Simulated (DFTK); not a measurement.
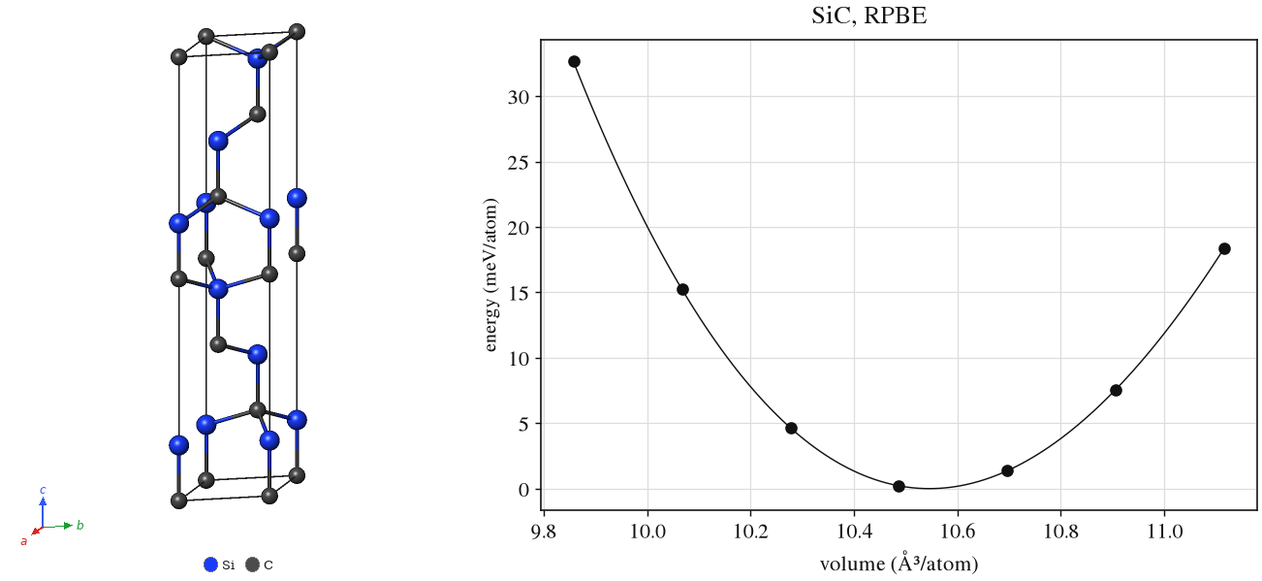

The figure shows the energy against volume for SiC, space group P6_3mc (No. 186). The conventional cell is drawn beside the plot.

Starting cell:
```xyz
12
Lattice="3.0950 0.0000 0.0000 -1.5475 2.6803 0.0000 0.0000 0.0000 15.1700" Properties=species:S:1:pos:R:3 pbc="T T T"
Si    1.5475    0.8934    6.9524
Si    0.0000    1.7869   14.5374
Si    1.5475    0.8934   12.0101
Si    0.0000    1.7869    4.4251
Si    0.0000    0.0000    9.4812
Si    0.0000    0.0000    1.8962
C     1.5475    0.8934    5.0562
C     0.0000    1.7869   12.6412
C     1.5475    0.8934   10.1138
C     0.0000    1.7869    2.5288
C     0.0000    0.0000    7.5850
C     0.0000    0.0000    0.0000
```

Method: plane-wave DFT, no spin polarisation; energies at scaled volumes of the given cell, shape and fractions fixed, counted from the fit's minimum, third-order Birch-Murnaghan fit (DFTK 0.8.2). Level: RPBE.

k mesh 6×6×1; occupations Fermi–Dirac; smearing width 0.05 eV; potentials dojo.nc.sr.pbe.v0_4_1.standard; wave cutoff 1116 eV.

From this curve and the settings, what does the calculation give for the pressure at the same points?

The pressure falls from 15.98 GPa at volume 9.86 Å³/atom to −9.95 GPa at 11.12 Å³/atom, and changes sign near 10.54 Å³/atom.

```tsv
volume (Å³/atom)	pressure (GPa)
9.86	15.98
10.07	10.53
10.28	5.59
10.49	1.12
10.70	-2.94
10.91	-6.62
11.12	-9.95
```

Limits of the calculation: shape and atomic fractions are frozen while scaling, which makes layered, chain and framework solids too stiff.

The RPBE equation of state behind this (12 atoms in its input) took 17 min (wall time) on one thread of Intel Xeon 6975P-C (Granite Rapids). Command: `julia --threads=1 run.jl`. The host was shared, so the time is rough.
